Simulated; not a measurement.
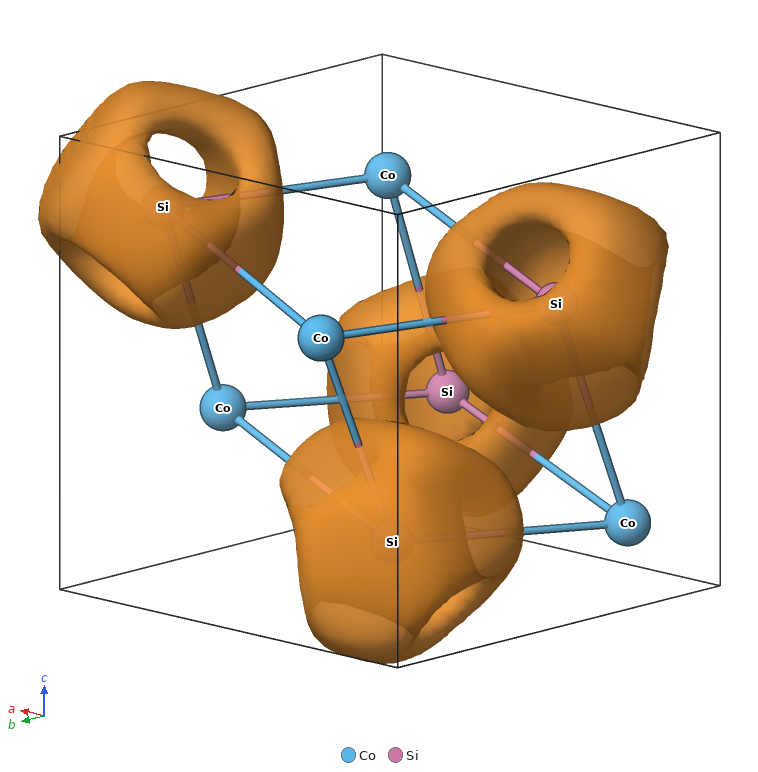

Figure 1: CoSi. Isosurface of the ELF at 0.55 (orange), seen at an oblique angle. Core shells and regions of very low density are left out. Sticks mark near contacts.

Space group P2₁3; computed pressure about −8 GPa in this cell; the program warned that a starting moment wasn't kept; spin-polarised, but the moments vanished.

Level of theory: Kohn-Sham DFT of a periodic cell, r2SCAN, built-in PAW.

Core electrons are frozen (PAW), and the valence fields are smoothed inside the atomic spheres.

Q: What do the ELF domains correspond to?

A: The surface consists of four regions wrapped around Si (the valence shell of each), counted in one cell of 8 atoms. Any copies at cell faces, edges or corners count once.

Values along the shortest contacts:
Co–Si (2.28 Å): the ELF peaks at about 0.65 in the valence shell of Si, 0.9 Å from its nucleus, and is about 0.45 at the midpoint. Co–Si (2.33 Å): the ELF peaks at about 0.70 in the valence shell of Si, 0.9 Å from its nucleus, and is about 0.50 at the midpoint.

Cost: the r2SCAN band structure behind this (8 atoms in its input) took 1.7 min of wall time on 4 threads of Intel Xeon at 2.5 GHz (Skylake/Cascade Lake), with a peak memory of 0.9 GiB. The host was shared with other jobs. The program was a development build.
